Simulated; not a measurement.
# GeH2O (singlet): PBE, r2SCAN, PBE0, B3LYP, CAM-B3LYP, wB97M-V over vertical spin and charge gaps and displaced geometries, cc-pVDZ

Aim: run GeH2O (singlet) with these functionals over vertical spin and charge gaps and displaced geometries, and hold them against the top wave-function level at the same points.

Program: an electronic-structure code, Gaussian basis. Level of theory: cc-pVDZ, all electrons in the functionals. These are calculated values, not measurements.

To be run: PBE, r2SCAN, PBE0, B3LYP, CAM-B3LYP, wB97M-V, at charge 0, singlet; charge 0, triplet; charge 1, doublet; displaced geometry v1; displaced geometry v2 (not every functional at every point).

23 further runs of the same task are left out: 9 for a known fault of the program, 6 that didn't finish, 8 set aside as unsound or not needed.

### 1 The geometry

The geometry is a PBE0/def2-TZVP stationary point (not a proven minimum). No spin-orbit coupling is included. The filled d shell of Ge may be among the frozen orbitals whatever the setting's name suggests; the logs give the count.

4 atoms, charge 0, spin multiplicity 1.

Atoms are counted from 1 here; the program's logs count them from 0.

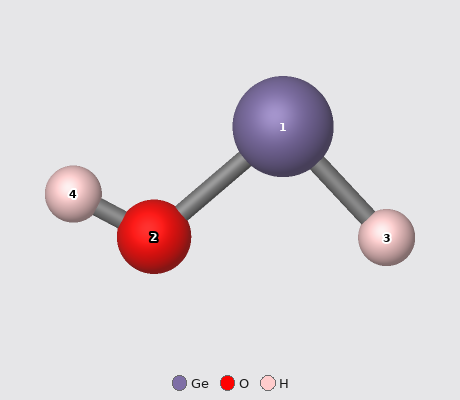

The geometry (germanium purple, oxygen red, hydrogen pink); atoms are numbered from 1 in the order of the file.

No dispersion term is added; wB97M-V holds VV10 nonlocal correlation. B3LYP takes the VWN-RPA correlation.

The geometry shown and the zero of energy belong to the point charge 0, singlet. The yardstick, RCCSDT(Q), and other wave-function levels (R restricted, U unrestricted, valence and pair active spaces) come from earlier runs.

### 2 PBE, charge 0, singlet

File in.yaml:

```yaml
crystal:
  periodic: [false, false, false]
  atoms:
    - {symbol: Ge, position_ang: [0.000000, -0.045054, 0.336205]}
    - {symbol: O, position_ang: [0.000000, 0.151798, -1.443563]}
    - {symbol: H, position_ang: [0.000000, 1.535873, 0.576619]}
    - {symbol: H, position_ang: [0.000000, -0.698502, -1.891995]}
basis:
  gaussian: {orbitals: cc-pVDZ}
hamiltonian: {xc: {name: PBE}}
output: {orbitals: {seedname: orbitals}}
```

Started as:

```bash
$ dft run in.yaml --threads 1 --pin off --events-out ev --progress --plain --max-ram 2393MiB
```

Standard output (excerpt; [...] marks lines left out):

```text
Functional definition: PBE
  name "PBE"
  cite "Perdew, Burke & Ernzerhof, Phys. Rev. Lett. 77, 3865 (1996) doi:10.1103/PhysRevLett.77.3865"
  parent pbe
[...]
626 factors; their error is unknown
[...]
mean field -58585.96077029 eV, -2152.9943473178 hartree, gradient 1.6e-5 eV, S^2 0.000000; 0 other end points of the search recorded, 0 dependent functions left out
reference -58585.96079634 eV, -2152.9943482749 hartree; 21, 21 occupied and 30, 30 virtual orbitals, 626 factors
Total energy: -58585.96079634 eV, -2152.9943482749 hartree
```

Run time: 0.69 s. Hardware: 1 thread of Arm Neoverse V2, shared host.

### 3 PBE, charge 0, triplet

in.yaml: that of step 2 with these lines changed.

```diff
@@ -9,2 +9,3 @@
   gaussian: {orbitals: cc-pVDZ}
+magnetization: {spin_polarized: true, initial_magnetization: 2}
 hamiltonian: {xc: {name: PBE}}
```

The command is unchanged.

Standard output (excerpt; [...] marks lines left out):

```text
Functional definition: PBE
  name "PBE"
  cite "Perdew, Burke & Ernzerhof, Phys. Rev. Lett. 77, 3865 (1996) doi:10.1103/PhysRevLett.77.3865"
  parent pbe
[...]
626 factors; their error is unknown
[...]
mean field -58583.83319558 eV, -2152.9161603891 hartree, gradient 2.1e-5 eV, S^2 2.001939; 0 other end points of the search recorded, 0 dependent functions left out
reference -58583.83322356 eV, -2152.9161614173 hartree; 22, 20 occupied and 29, 31 virtual orbitals, 626 factors
Total energy: -58583.83322356 eV, -2152.9161614173 hartree
```

Wall time 1.4 s (1 thread of Arm Neoverse V2, shared host).

From the report: ⟨S²⟩ of the determinant 2.002 (pure triplet: 2.00).

From charge 0, singlet: +2.128 eV.

### 4 PBE, charge 1, doublet

in.yaml: that of step 3 with these lines changed.

```diff
@@ -9,3 +9,4 @@
   gaussian: {orbitals: cc-pVDZ}
-magnetization: {spin_polarized: true, initial_magnetization: 2}
+total_charge: 1
+magnetization: {spin_polarized: true, initial_magnetization: 1}
 hamiltonian: {xc: {name: PBE}}
```

The command is unchanged.

Standard output (excerpt; [...] marks lines left out):

```text
Functional definition: PBE
  name "PBE"
  cite "Perdew, Burke & Ernzerhof, Phys. Rev. Lett. 77, 3865 (1996) doi:10.1103/PhysRevLett.77.3865"
  parent pbe
[...]
626 factors; their error is unknown
[...]
mean field -58576.99579215 eV, -2152.6648904475 hartree, gradient 1.4e-5 eV, S^2 0.753985; 0 other end points of the search recorded, 0 dependent functions left out
reference -58576.99581925 eV, -2152.6648914435 hartree; 21, 20 occupied and 30, 31 virtual orbitals, 626 factors
Total energy: -58576.99581925 eV, -2152.6648914435 hartree
```

Wall time 1.2 s (1 thread of Arm Neoverse V2, shared host).

From the report: ⟨S²⟩ of the determinant 0.754 (pure doublet: 0.75).

From charge 0, singlet: +8.965 eV.

### 5 PBE, displaced geometry v1

File in.yaml:

```yaml
crystal:
  periodic: [false, false, false]
  atoms:
    - {symbol: Ge, position_ang: [0.000242, -0.042466, 0.339038]}
    - {symbol: O, position_ang: [-0.000591, 0.138243, -1.451883]}
    - {symbol: H, position_ang: [0.047373, 1.581628, 0.525686]}
    - {symbol: H, position_ang: [-0.055404, -0.715561, -1.913126]}
basis:
  gaussian: {orbitals: cc-pVDZ}
hamiltonian: {xc: {name: PBE}}
output: {orbitals: {seedname: orbitals}}
```

Launched as before.

Standard output (excerpt; [...] marks lines left out):

```text
Functional definition: PBE
  name "PBE"
  cite "Perdew, Burke & Ernzerhof, Phys. Rev. Lett. 77, 3865 (1996) doi:10.1103/PhysRevLett.77.3865"
  parent pbe
[...]
626 factors; their error is unknown
[...]
mean field -58585.97337555 eV, -2152.9948105525 hartree, gradient 1.4e-5 eV, S^2 0.000000; 0 other end points of the search recorded, 0 dependent functions left out
reference -58585.97340179 eV, -2152.9948115167 hartree; 21, 21 occupied and 30, 30 virtual orbitals, 626 factors
Total energy: -58585.97340179 eV, -2152.9948115167 hartree
```

Wall time 0.66 s (1 thread of Arm Neoverse V2, shared host).

From charge 0, singlet: -0.013 eV.

### 6 PBE, displaced geometry v2

File in.yaml:

```yaml
crystal:
  periodic: [false, false, false]
  atoms:
    - {symbol: Ge, position_ang: [0.030136, -0.045382, 0.333881]}
    - {symbol: O, position_ang: [-0.134738, 0.159844, -1.434293]}
    - {symbol: H, position_ang: [-0.058117, 1.511495, 0.577708]}
    - {symbol: H, position_ang: [0.024991, -0.778150, -1.872692]}
basis:
  gaussian: {orbitals: cc-pVDZ}
hamiltonian: {xc: {name: PBE}}
output: {orbitals: {seedname: orbitals}}
```

Launched as before.

Standard output (excerpt; [...] marks lines left out):

```text
Functional definition: PBE
  name "PBE"
  cite "Perdew, Burke & Ernzerhof, Phys. Rev. Lett. 77, 3865 (1996) doi:10.1103/PhysRevLett.77.3865"
  parent pbe
[...]
626 factors; their error is unknown
[...]
mean field -58585.85699505 eV, -2152.9905336479 hartree, gradient 1.7e-5 eV, S^2 0.000000; 0 other end points of the search recorded, 0 dependent functions left out
reference -58585.85702196 eV, -2152.9905346367 hartree; 21, 21 occupied and 30, 30 virtual orbitals, 626 factors
Total energy: -58585.85702196 eV, -2152.9905346367 hartree
```

Run time: 0.66 s. Hardware: 1 thread of Arm Neoverse V2, shared host.

From charge 0, singlet: +0.104 eV.

### 7 r2SCAN, charge 0, singlet

File in.yaml:

```yaml
crystal:
  periodic: [false, false, false]
  atoms:
    - {symbol: Ge, position_ang: [0.000000, -0.045054, 0.336205]}
    - {symbol: O, position_ang: [0.000000, 0.151798, -1.443563]}
    - {symbol: H, position_ang: [0.000000, 1.535873, 0.576619]}
    - {symbol: H, position_ang: [0.000000, -0.698502, -1.891995]}
basis:
  gaussian: {orbitals: cc-pVDZ}
hamiltonian: {xc: {name: r2SCAN}}
```

Same command.

Standard output (excerpt; [...] marks lines left out):

```text
Functional definition: r2SCAN
  name "r2SCAN"
  cite "Furness, Kaplan, Ning, Perdew & Sun, J. Phys. Chem. Lett. 11, 8208 (2020) doi:10.1021/acs.jpclett.0c02405"
  cite "Furness, Kaplan, Ning, Perdew & Sun, J. Phys. Chem. Lett. 11, 9248 (2020) doi:10.1021/acs.jpclett.0c03077"
  parent r2scan
[...]
626 factors; their error is unknown
[...]
mean field -58595.31986813 eV, -2153.3382878193 hartree, gradient 4.6e-5 eV, S^2 0.000000; 0 other end points of the search recorded, 0 dependent functions left out
reference -58595.31987562 eV, -2153.3382880946 hartree; 21, 21 occupied and 30, 30 virtual orbitals, 626 factors
Total energy: -58595.31987562 eV, -2153.3382880946 hartree
```

Wall time 1.8 s (1 thread of Arm Neoverse V2, shared host).

### 8 r2SCAN, charge 0, triplet

in.yaml: that of step 7 with these lines changed.

```diff
@@ -9,2 +9,3 @@
   gaussian: {orbitals: cc-pVDZ}
+magnetization: {spin_polarized: true, initial_magnetization: 2}
 hamiltonian: {xc: {name: r2SCAN}}
```

Same command.

Standard output (excerpt; [...] marks lines left out):

```text
Functional definition: r2SCAN
  name "r2SCAN"
  cite "Furness, Kaplan, Ning, Perdew & Sun, J. Phys. Chem. Lett. 11, 8208 (2020) doi:10.1021/acs.jpclett.0c02405"
  cite "Furness, Kaplan, Ning, Perdew & Sun, J. Phys. Chem. Lett. 11, 9248 (2020) doi:10.1021/acs.jpclett.0c03077"
  parent r2scan
[...]
626 factors; their error is unknown
[...]
mean field -58593.35305634 eV, -2153.2660088194 hartree, gradient 2.6e-5 eV, S^2 2.004975; 0 other end points of the search recorded, 0 dependent functions left out
reference -58593.35306574 eV, -2153.2660091646 hartree; 22, 20 occupied and 29, 31 virtual orbitals, 626 factors
Total energy: -58593.35306574 eV, -2153.2660091646 hartree
```

Run time: 3.4 s. Hardware: 1 thread of Arm Neoverse V2, shared host.

From the report: ⟨S²⟩ of the determinant 2.005 (pure triplet: 2.00).

From charge 0, singlet: +1.967 eV.

### 9 r2SCAN, charge 1, doublet

in.yaml: that of step 8 with these lines changed.

```diff
@@ -9,3 +9,5 @@
   gaussian: {orbitals: cc-pVDZ}
-magnetization: {spin_polarized: true, initial_magnetization: 2}
+total_charge: 1
+magnetization: {spin_polarized: true, initial_magnetization: 1}
 hamiltonian: {xc: {name: r2SCAN}}
+output: {forces: true}
```

Same command.

Standard output:

```text
Functional definition: r2SCAN
  name "r2SCAN"
  cite "Furness, Kaplan, Ning, Perdew & Sun, J. Phys. Chem. Lett. 11, 8208 (2020) doi:10.1021/acs.jpclett.0c02405"
  cite "Furness, Kaplan, Ning, Perdew & Sun, J. Phys. Chem. Lett. 11, 9248 (2020) doi:10.1021/acs.jpclett.0c03077"
  parent r2scan
  parameter k0 = 0.174
  parameter k1 = 0.065
  parameter a1 = 4.9479
  exchange = r2scan_x(k0 = k0, k1 = k1, a1 = a1)
  correlation = r2scan_c
626 factors; their error is unknown
mean field evaluation 1: about -58566.4861 eV, gradient 7.0e1 eV
mean field evaluation 2: about -58385.9298 eV, gradient 1.5e2 eV
mean field evaluation 4: about -58585.3685 eV, gradient 1.2e1 eV
mean field evaluation 8: about -58586.2857 eV, gradient 1.7e-1 eV
mean field evaluation 16: about -58586.2700 eV, gradient 5.3e-5 eV
mean field -58586.26998478 eV, -2153.0057107407 hartree, gradient 5.3e-5 eV, S^2 0.760085; 0 other end points of the search recorded, 0 dependent functions left out
the calculation of the forces begins
reference -58586.26999407 eV, -2153.0057110819 hartree; 21, 20 occupied and 30, 31 virtual orbitals, 626 factors
Total energy: -58586.26999407 eV, -2153.0057110819 hartree
Atom 0 at     0.000000    -0.045054     0.336205 Å, force     0.000000     1.057374    -1.553244 eV/Å
Atom 1 at     0.000000     0.151798    -1.443563 Å, force     0.000000    -0.321008     2.036306 eV/Å
Atom 2 at     0.000000     1.535873     0.576619 Å, force    -0.000000    -0.076419     0.584922 eV/Å
Atom 3 at     0.000000    -0.698502    -1.891995 Å, force    -0.000000    -0.659947    -1.067984 eV/Å
Dipole moment:     0.000000    -0.255399     0.218848 e Å
```

Run time: 3.6 s. Hardware: 1 thread of Arm Neoverse V2, shared host.

From the report: ⟨S²⟩ of the determinant 0.760 (pure doublet: 0.75).

From charge 0, singlet: +9.050 eV.

### 10 r2SCAN, displaced geometry v1

File in.yaml:

```yaml
crystal:
  periodic: [false, false, false]
  atoms:
    - {symbol: Ge, position_ang: [0.000242, -0.042466, 0.339038]}
    - {symbol: O, position_ang: [-0.000591, 0.138243, -1.451883]}
    - {symbol: H, position_ang: [0.047373, 1.581628, 0.525686]}
    - {symbol: H, position_ang: [-0.055404, -0.715561, -1.913126]}
basis:
  gaussian: {orbitals: cc-pVDZ}
hamiltonian: {xc: {name: r2SCAN}}
```

Launched as before.

Standard output (excerpt; [...] marks lines left out):

```text
Functional definition: r2SCAN
  name "r2SCAN"
  cite "Furness, Kaplan, Ning, Perdew & Sun, J. Phys. Chem. Lett. 11, 8208 (2020) doi:10.1021/acs.jpclett.0c02405"
  cite "Furness, Kaplan, Ning, Perdew & Sun, J. Phys. Chem. Lett. 11, 9248 (2020) doi:10.1021/acs.jpclett.0c03077"
  parent r2scan
[...]
626 factors; their error is unknown
[...]
mean field -58595.31398529 eV, -2153.3380716292 hartree, gradient 2.0e-5 eV, S^2 0.000000; 0 other end points of the search recorded, 0 dependent functions left out
reference -58595.31399283 eV, -2153.3380719061 hartree; 21, 21 occupied and 30, 30 virtual orbitals, 626 factors
Total energy: -58595.31399283 eV, -2153.3380719061 hartree
```

It took 1.9 s on 1 thread of Arm Neoverse V2, shared host.

From charge 0, singlet: +0.006 eV.

### 11 r2SCAN, displaced geometry v2

File in.yaml:

```yaml
crystal:
  periodic: [false, false, false]
  atoms:
    - {symbol: Ge, position_ang: [0.030136, -0.045382, 0.333881]}
    - {symbol: O, position_ang: [-0.134738, 0.159844, -1.434293]}
    - {symbol: H, position_ang: [-0.058117, 1.511495, 0.577708]}
    - {symbol: H, position_ang: [0.024991, -0.778150, -1.872692]}
basis:
  gaussian: {orbitals: cc-pVDZ}
hamiltonian: {xc: {name: r2SCAN}}
output: {forces: true}
```

The command is unchanged.

Standard output (excerpt; [...] marks lines left out):

```text
Functional definition: r2SCAN
  name "r2SCAN"
  cite "Furness, Kaplan, Ning, Perdew & Sun, J. Phys. Chem. Lett. 11, 8208 (2020) doi:10.1021/acs.jpclett.0c02405"
  cite "Furness, Kaplan, Ning, Perdew & Sun, J. Phys. Chem. Lett. 11, 9248 (2020) doi:10.1021/acs.jpclett.0c03077"
  parent r2scan
[...]
626 factors; their error is unknown
[...]
Total energy: -58595.18488269 eV, -2153.3333271960 hartree
Atom 0 at     0.030136    -0.045382     0.333881 Å, force     0.133077    -0.344985     0.591637 eV/Å
Atom 1 at    -0.134738     0.159844    -1.434293 Å, force     0.553627    -2.598137    -1.835712 eV/Å
Atom 2 at    -0.058117     1.511495     0.577708 Å, force    -0.100790     0.327068     0.082784 eV/Å
Atom 3 at     0.024991    -0.778150    -1.872692 Å, force    -0.585915     2.616054     1.161291 eV/Å
Dipole moment:     0.052893    -0.294411    -0.026073 e Å
```

It took 1.9 s on 1 thread of Arm Neoverse V2, shared host.

From charge 0, singlet: +0.135 eV.

### 12 PBE0, charge 0, singlet

File in.yaml:

```yaml
crystal:
  periodic: [false, false, false]
  atoms:
    - {symbol: Ge, position_ang: [0.000000, -0.045054, 0.336205]}
    - {symbol: O, position_ang: [0.000000, 0.151798, -1.443563]}
    - {symbol: H, position_ang: [0.000000, 1.535873, 0.576619]}
    - {symbol: H, position_ang: [0.000000, -0.698502, -1.891995]}
basis:
  gaussian: {orbitals: cc-pVDZ}
hamiltonian: {xc: {name: PBE0}}
output: {orbitals: {seedname: orbitals}}
```

The command is unchanged.

Standard output (excerpt; [...] marks lines left out):

```text
Functional definition: PBE0
  name "PBE0"
  cite "Adamo & Barone, J. Chem. Phys. 110, 6158 (1999) doi:10.1063/1.478522"
  cite "Perdew, Burke & Ernzerhof, Phys. Rev. Lett. 77, 3865 (1996) doi:10.1103/PhysRevLett.77.3865"
  parent pbe
[...]
542 factors; integrals over basis functions are off by at most 1.4e-3 eV
[...]
mean field -58587.32651678 eV, -2153.0445375754 hartree, gradient 2.2e-5 eV, S^2 0.000000; 0 other end points of the search recorded, 0 dependent functions left out
reference -58587.32653615 eV, -2153.0445382874 hartree; 21, 21 occupied and 30, 30 virtual orbitals, 542 factors
Total energy: -58587.32653615 eV, -2153.0445382874 hartree
```

Wall time 1.1 s (1 thread of Arm Neoverse V2, shared host).

(Continued in part 2 of 3.)
